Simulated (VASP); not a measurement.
System: Ta.

```yaml
crystal:
  lattice:
    - [0.03279, -0.01059, -4.05145]
    - [-0.00528, 4.07171, 0.01059]
    - [2.10935, 0.00266, 2.00933]
  atoms:
    - { symbol: Ta, position: [0.50000, 0.50000, 0.00000] }
    - { symbol: Ta, position: [0.00000, 0.00000, 0.00000] }
```

Space group P-1; changed on purpose from its base cell (all atoms moved at random, cell strained at random); computed pressure about 15 GPa in this cell.

Theory: Kohn-Sham DFT of a periodic cell, PBE, VASP PAW PBE potentials, recommended in VASP 6.6.1.

**Predict the valence pseudo-density and electron localisation function between the atoms.**

Ta–Ta (2.91 Å): ρ is about 0.29 e/Å³ halfway; the ELF is about 0.30 at the midpoint: no shared electron pair shows on this line.
Ta–Ta (2.96 Å): ρ at the midpoint is about 0.28 e/Å³; the ELF is about 0.30 at the midpoint.

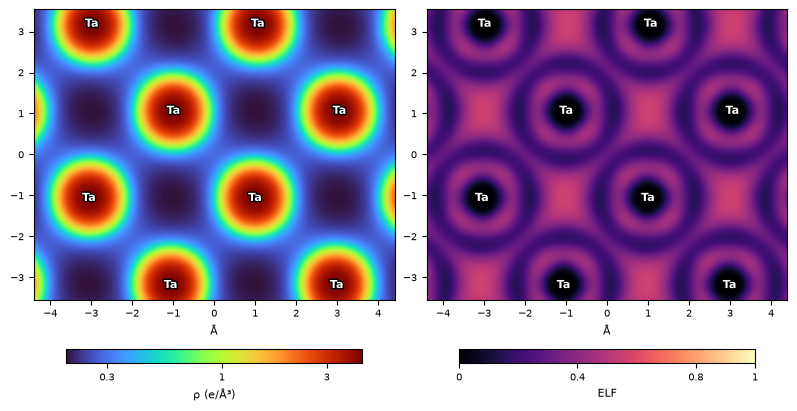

Computed valence pseudo-density and electron localisation function on the (010) plane of the standardised cell, in this order. 

In a PAW calculation such maps are meaningful between the atoms, not at the nuclei.

The PBE single point behind this took 6.7 min on one MPI rank of Intel Xeon Platinum 8375C (Ice Lake). Launch command: `mpirun -np 1 vasp_std > vasp.out`. The host was shared with other jobs, which can slow a run.
